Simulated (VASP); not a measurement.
# Bands of TaC along high-symmetry lines, by element

TaC (space group Fm3̄m, No. 225), a = 4.449 Å. A PBE calculation by VASP (9 × 9 × 9 k-points). The size of the dots shows how much of each state lies on each element, as shares of the weight projected on atoms.

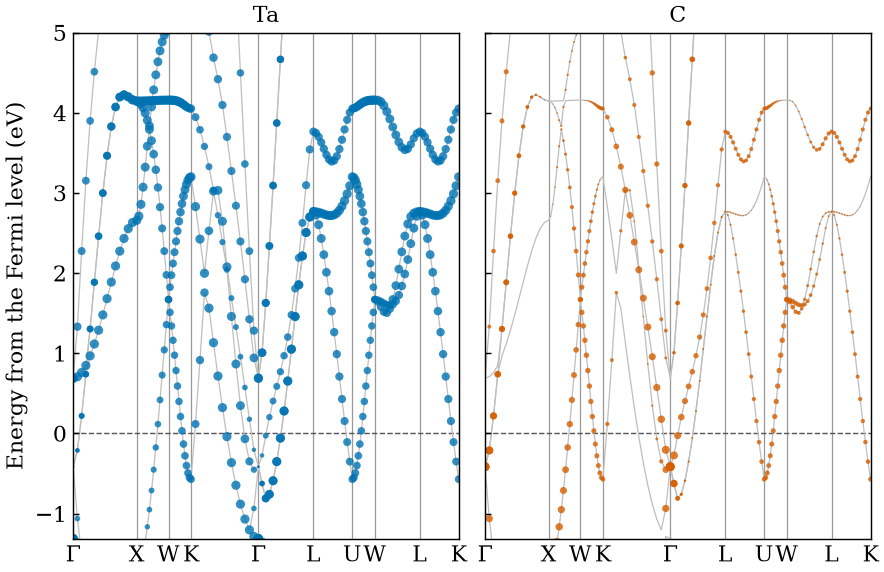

Within 0.3 eV of the Fermi level the states on these lines have 64 % of their weight on Ta and 36 % on C. Spin–orbit coupling is left out; with Ta in the crystal it would split and shift some of these bands, gaps included.

Run time: 14 s on 2 MPI ranks of AMD EPYC 9R14 (Zen 4), shared host (VASP, SCF and bands, PBE+D3(BJ), TaC, 2 atoms, k-mesh 9×9×9, cutoff 520 eV).
